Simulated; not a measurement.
**The substitutional impurity F_O in HfO2 (P2_1/c) at charge +1**

Aim: the structure, spin and electronic states of F_O in HfO2 (P2_1/c) with charge +1. The model is a cell of 96 host atoms with 1 O taken out and 1 F put in.

Program: an electronic-structure code. Level of theory: plane-wave PAW DFT, r2SCAN; relaxation and single points of a defect supercell at fixed charge in a uniform background. Results are calculated unless marked as measured.

## 1. The starting structure

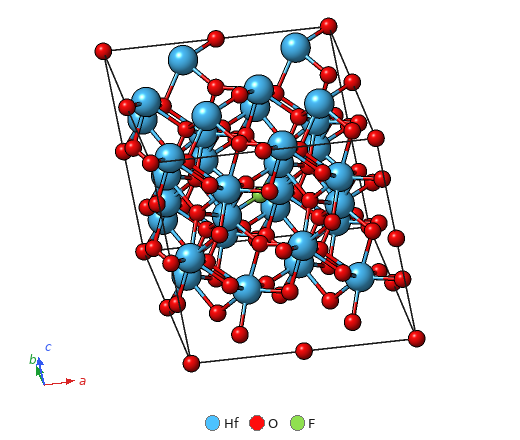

The cell as given, from a free direction (hafnium blue, oxygen red, fluorine green). Bonds to atoms that aren't drawn are left out. Some periodic images of atoms are drawn too.

The cell holds 96 atoms: 32 Hf, 63 O and 1 F. Its edges and angles: a = 10.229 Å, b = 10.363 Å, c = 10.593 Å, α = 90.0°, β = 99.5°, γ = 90.0°. It derives from HfO2 (space group P2_1/c). Nearest the centre at fractional (0.535, 0.583, 0.422): F84 at 0.00 Å, Hf73 at 2.04 Å, Hf2 at 2.05 Å, Hf88 at 2.14 Å, O91 at 2.53 Å, O22 at 2.57 Å, O81 at 2.79 Å, O93 at 2.79 Å. The cell carries charge +1.

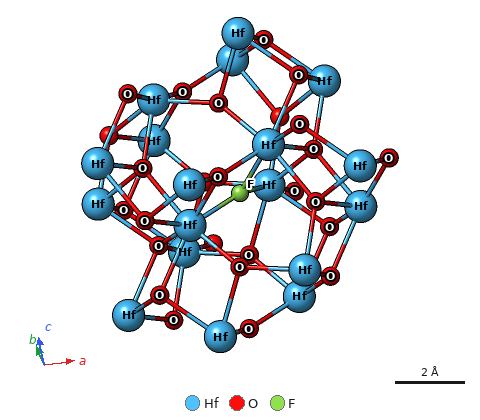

The atoms within 5 Å of the centre.

The host's dielectric constants go in as inputs: principal values (4.68, 5.06, 5.10) for the electrons alone, principal values (15.30, 19.46, 21.76) with the ions, computed on the host (DFPT, PBEsol, on the r2SCAN cell), and a cell off the functional's own equilibrium shifts the ionic part.

The cell's shortest repeat is 10.2 Å.

## 2. Relaxation, r2SCAN

Each atom starts 0.05 Å or so off its site in a random direction. Forces are taken at one point at (¼, ¼, ¼). The cell holds 1 electron fewer than the neutral one, with a uniform background that keeps it neutral on the whole.

File qp1.relax/input.yaml:

```yaml
crystal:
  lattice:
    - [5.11472524, 0.0, 0.00439096]
    - [0.0, 5.18131434, 0.0]
    - [-0.8752188, 0.0, 5.22383757]
  atoms:
    - { symbol: Hf, position: [0.27617734, 0.45817284, 0.70826142] }
    - { symbol: Hf, position: [0.72382266, 0.95817284, 0.79173858] }
    - { symbol: Hf, position: [0.72382266, 0.54182716, 0.29173858] }
    - { symbol: Hf, position: [0.27617734, 0.04182716, 0.20826142] }
    - { symbol: O, position: [0.44799697, 0.74237157, 0.97842192] }
    - { symbol: O, position: [0.55200303, 0.24237157, 0.52157808] }
    - { symbol: O, position: [0.55200303, 0.25762843, 0.02157808] }
    - { symbol: O, position: [0.44799697, 0.75762843, 0.47842192] }
    - { symbol: O, position: [0.06994267, 0.33347536, 0.34426322] }
    - { symbol: O, position: [0.93005733, 0.83347536, 0.15573678] }
    - { symbol: O, position: [0.93005733, 0.66652464, 0.65573678] }
    - { symbol: O, position: [0.06994267, 0.16652464, 0.84426322] }
  supercell: [2, 2, 2]
  defects: [{ substitution: { at: 83, symbol: F } }]
total_charge: 1
basis:
  ecutwfc: 500
  xc_grid: 2
hamiltonian:
  xc: r2scan
  pseudopotentials: { kind: paw, paw: { folder: soft_1 } }
kpoints:
  mp_grid: { grid: [1, 1, 1], shift: [0.25, 0.25, 0.25] }
scf:
  occupations: { method: fixed }
  max_iter: 80
output:
  forces: true
  charged_corrections:
    epsilon: [[5.04, 0.0, 0.14], [0.0, 5.06, 0.0], [0.14, 0.0, 4.74]]
    static_epsilon: [[21.35, 0.0, 1.58], [0.0, 19.46, 0.0], [1.58, 0.0, 15.71]]
relax:
  f_tol: 0.02
  max_steps: 80
  random_displacement: { amplitude: 0.05, seed: 3102 }
checkpoint:
  write: "../qp1.relax.run"
  compress: false
  write_wavefunctions: true
  write_every: 100000
```

Run with:

```sh
> dft run input.yaml --threads 32 --pin off --max-ram 56524MiB --backend cuda --events-out ev --progress --plain --runs-dir out --max-vram 78GiB
```

The log of the run:

```text
Engine: dft, aarch64-unknown-linux-gnu
[...]
Pseudopotential: Hf, paw, valence charge 26, recommended cutoff 500 eV (meta_gga), soft_1/Hf.paw
Pseudopotential: O, paw, valence charge 6, recommended cutoff 500 eV (meta_gga), soft_1/O.paw
Pseudopotential: F, paw, valence charge 7, recommended cutoff 500 eV (meta_gga), soft_1/F.paw
Functional definition: r2SCAN
[...]
Crystal: 96 atoms, lattice volume = 1107.655 Å³
Basis set: ecut = 500 eV, 28081 PW (Γ), exchange–correlation on 150×160×160 points (8 copies of the dense FFT grid, shifted against one another)
Bands: 730, of which v1, the nominal top of the filled ones, is band 608 counted from 1 (607 counted from 0)
[...]
k-points: 1
[...]
SCF 1 converged in 11 iterations: F = -540322.846410 eV  dr2 = 1.60e-6
[...]
relax step   1: F+E_penalty+E_count = -540322.84640970 eV  Δ(F+E_penalty+E_count) = +0.000e0 eV  max|allowed force component| = 4.134e0 eV/Å  Δτ_max = 0.0000 Å  (11 SCF iters, dr2 threshold 1.00e-5 eV [...]
[...]
SCF iter   2: F=—  HF=-540324.598773 eV  |F-HF|=—  |Δ(HF+E_count)|=    3.97e0  Δρ=1.06e-2  dr2=5.55e-1  dr2_τ=6.28e-2  ethr=2.56e-4  ⟨swp⟩=3.0  Hψ=1228  notcnv=0  defer=120
[...]
SCF iter   7: F=-540324.552862 eV  HF=-540324.552862 eV  |F-HF|=7.44e-7  |Δ(HF+E_count)|=   7.92e-5  Δρ=8.35e-5  dr2=8.28e-5  dr2_τ=8.60e-6  ethr=8.22e-9  ⟨swp⟩=3.0  Hψ=2596  notcnv=0
SCF 2 converged in 7 iterations: F = -540324.552862 eV  dr2 = 8.28e-5
[...]
relax step   5: F+E_penalty+E_count = -540325.59521090 eV  Δ(F+E_penalty+E_count) = -1.204e-3 eV  max|allowed force component| = 1.895e-2 eV/Å  Δτ_max = 0.0066 Å  (7 SCF iters, accepted)
[...]
SCF 6 converged in 2 iterations: F = -540325.595211 eV  dr2 = 2.00e-8
[...]
SCF converged after 2 iterations
[...]
```

The job ended after 10 s (1 × NVIDIA GB200 with 32 threads of Arm Neoverse V2, shared host; peak memory 2.7 GiB; 27 s of CPU time).

Relaxation path:

```tsv
step	energy less that of the first step (eV)	largest force component (eV/Å)
1	0.0000	4.1340
2	-1.7065	1.5147
3	-2.7248	0.2364
4	-2.7476	0.0689
5	-2.7488	0.0189
```

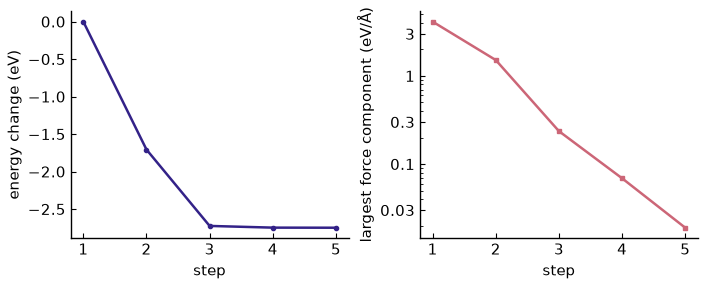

Energy and largest force along the relaxation.

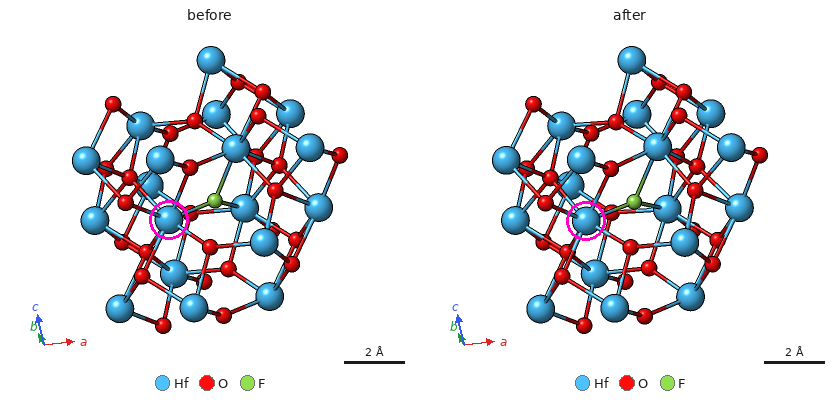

Before and after: the atoms that start within 5 Å of the centre. Hf2, which moves most, is ringed if it is among them.

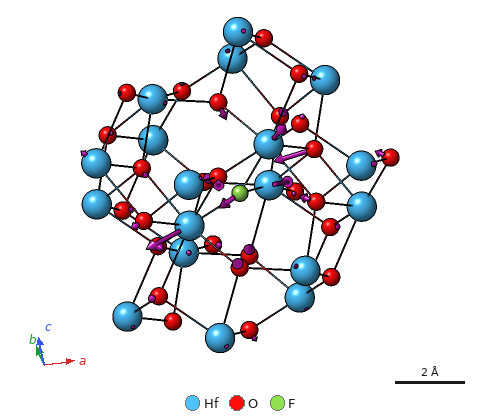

Displacements in the relaxation from the typed sites near the centre, exaggerated, the mean shift taken out; the longest in the cell stands for 0.14 Å.

The atoms that moved most (Å, from the sites as typed, ahead of the random displacement, the mean shift of all atoms taken out):

```tsv
atom	dx	dy	dz	length
Hf2	-0.122	-0.063	-0.016	0.138
Hf73	0.076	0.098	-0.052	0.134
O91	-0.106	0.010	-0.030	0.111
Hf88	0.028	-0.048	0.071	0.090
F84	-0.048	0.011	-0.041	0.064
O81	-0.006	-0.029	0.042	0.052
O11	0.003	0.049	-0.012	0.051
O22	0.005	0.017	-0.046	0.049
```

The largest force component ends at 0.0189 eV/Å, within the tolerance of 0.02 eV/Å. The energy fell by 2.75 eV, counted from the randomly displaced start.

Neighbours of F84 at the end:

```tsv
atom	distance (Å)
Hf2	2.151
Hf73	2.181
Hf88	2.283
O91	2.486
O22	2.542
O81	2.703
O35	2.751
O11	2.771
O93	2.774
```

## 3. Levels and charges at this geometry

The relaxed structure is kept and the sampling changed to a 2×2×2 shifted mesh. This run also reports how far each state near the gap is spread.

The sampling is now a 2×2×2 shifted mesh.

File qp1.point/input.yaml:

```yaml
crystal:
  checkpoint: "../qp1.relax.run"
  host: checkpoint
total_charge: 1
basis:
  ecutwfc: 500
  xc_grid: 2
hamiltonian:
  xc: r2scan
  pseudopotentials: { kind: paw, paw: { folder: soft_1 } }
kpoints:
  mp_grid: { grid: [2, 2, 2], shift: [0.5, 0.5, 0.5] }
scf:
  occupations: { method: fermi_dirac, width: 0.01 }
  max_iter: 80
output:
  forces: true
  eigenvalues: true
  charged_corrections:
    epsilon: [[5.04, 0.0, 0.14], [0.0, 5.06, 0.0], [0.14, 0.0, 4.74]]
    static_epsilon: [[21.35, 0.0, 1.58], [0.0, 19.46, 0.0], [1.58, 0.0, 15.71]]
    defect_position: [0.534971, 0.583262, 0.422132]
  eigenstates: { localisation: true }
  populations: true
  band_densities: [{ bands: [v1, v1] }, { bands: [c1, c1] }]
  write_density: true
  write_potential: true
  volumetric_format: npy
checkpoint:
  read: "../qp1.relax.run"
  write: "../qp1.point.run"
  compress: false
  write_wavefunctions: false
  write_every: 100000
```

The log of the run:

```text
crystal.checkpoint: the structure is that of <dir>, a `relax` run, at its step 5: its result, under r2scan at a charge of 1 e; 96 atoms read, 0 with a starting moment; crystal.structure_sha256 for thi [...]
[...]
Crystal: 96 atoms, lattice volume = 1107.655 Å³
Basis set: ecut = 500 eV, 28081 PW (Γ), exchange–correlation on 150×160×160 points (8 copies of the dense FFT grid, shifted against one another)
Bands: 730, of which v1, the nominal top of the filled ones, is band 608 counted from 1 (607 counted from 0)
[...]
SCF iter   2: F=—  HF=-540325.587627 eV  |F-HF|=—  |Δ(HF+E_count)|=   6.56e-3  Δρ=1.79e-5  dr2=1.94e-6  dr2_τ=1.32e-7  ethr=6.62e-10  ⟨swp⟩=2.0  Hψ=3676  notcnv=0
[...]
SCF iter   4: F=-540325.587627 eV  HF=-540325.587627 eV  |F-HF|=6.52e-9  |Δ(HF+E_count)|=   2.44e-9  Δρ=1.70e-6  dr2=2.13e-8  dr2_τ=1.83e-9  ethr=8.22e-12  ⟨swp⟩=10.0  Hψ=27720  notcnv=0
SCF 1 converged in 4 iterations: F = -540325.587627 eV  dr2 = 2.13e-8
[...]
SCF converged after 4 iterations
Free energy (F): -540325.587627 eV
[...]
--- Löwdin populations: 96 sites ---
[...]
spilling = 0.002672 (of n_electrons = 1216.000000)
--- Band densities, each state counted as filled ---
[...]
```

It took 5.8 s on 1 × NVIDIA GB200 with 32 threads; peak memory 4 GiB; 67 s of CPU time.

In the SCF lines HF is the Harris–Foulkes energy and dr2 the Hartree energy of the density residual, in eV; the loop may stop once dr2 is under the threshold and the program's other checks hold. Hψ counts applications of the Hamiltonian.

Under r2SCAN at a 2×2×2 shifted mesh the largest force component on this structure is 0.02 eV/Å.

States next to the filling edge at the first k-point, on the run's own zero (eigenstates.tsv). The participation number counts the atoms that a state is spread over, of 96; bands count from 0.

```tsv
spin	band	energy (eV)	occupation	participation	largest share on	share
both	602	12.126	2.00	40.6	O10	0.06
both	603	12.155	2.00	43.1	O57	0.05
both	604	12.223	2.00	60.8	O34	0.03
both	605	12.267	2.00	36.9	O33	0.04
both	606	12.436	2.00	19.5	O47	0.08
both	607	12.497	2.00	21.7	O24	0.06
both	608	17.357	0.00	56.5	Hf2	0.04
both	609	17.438	0.00	61.8	Hf61	0.03
both	610	17.552	0.00	67.8	Hf73	0.03
both	611	17.696	0.00	52.0	Hf73	0.06
both	612	17.732	0.00	52.0	Hf2	0.07
```

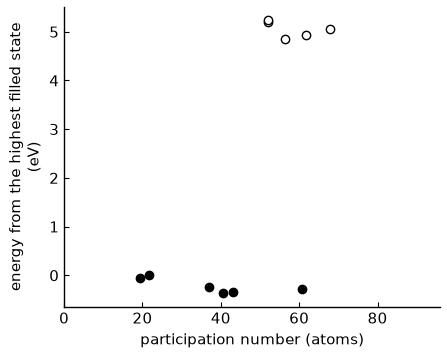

States next to the filling edge at the first k-point: energy against spread. Filled marks are occupied, open marks empty.

Under r2SCAN at the first k-point of a 2×2×2 shifted mesh, the highest filled state is spread over 22 of 96 atoms, and the lowest empty one, 4.86 eV above it, is spread over 57 of 96 atoms.

From the caveats of place-levels on the r2SCAN run of this state at a 2×2×2 shifted mesh, each cut to its opening words:

- charge +1: it parts from the run at its places by a charge that spreads by about 4.6 Å along one vector (1.7 Å or more is wide), by its potential at epsilon [[5.04, 0, [...]

## 4. What came out

- charge: +1
- total moment: none, the run has no spin polarisation
- energy gained in the first finished relaxation of this state as set up: 2.75 eV, from the randomly displaced start
- largest displacement from the ideal sites: 0.14 Å
- neighbours of F84: Hf 2.15, Hf 2.18, Hf 2.28, O 2.49, O 2.54, O 2.70, O 2.75 Å
- move of F84 off its site: 0.06 Å
- highest filled state at the first k-point: spread over 22 of 96 atoms
- lowest empty state at the first k-point: 4.86 eV above it, spread over 57 of 96 atoms

At charge +1 the cell relaxes by 2.75 eV from its start (a figure that depends in part on that start) in its first finished relaxation; after the last one (r2SCAN) atoms stand up to 0.14 Å from the ideal sites; at the first k-point the highest filled state is spread over 22 of 96 atoms and the lowest empty one lies 4.86 eV above it. place-levels (r2SCAN) holds charge +1 at 0 μB, and puts (+1/0) at 4.61 eV above the valence top, with a gap of 4.60 eV. The energy fell by 2.749 eV from the randomly displaced start; against the sites as typed, Hf2 ends farthest off, by 0.14 Å, once the mean shift is taken out. Against a neutral run at the same places, place-levels reads the difference in charge as wide (4.64 Å where it is widest against the cell, wide from 1.75 Å); the carrier so read can be that of either run. Keep in mind: r2SCAN makes the gap too small and tends to spread out bound carriers; spin–orbit coupling, which can matter with heavy atoms, is left out.

[Logs are printed without paths, hosts, clocks, repeated set-up lines and the standing remarks that a program may print on its own settings, such as how far it seeks lower states.]

[Hosts, paths, dates, database ids (printed as entryN), source tags and the programs' standing remarks are cut or masked in the printed files.]

[A defect's name tells the site on which it was built; relaxed atoms can leave that site.]

[For some hosts the program warned that the k-mesh of the response run may be too coarse for force constants and the static dielectric constant; such warnings are not shown here.]
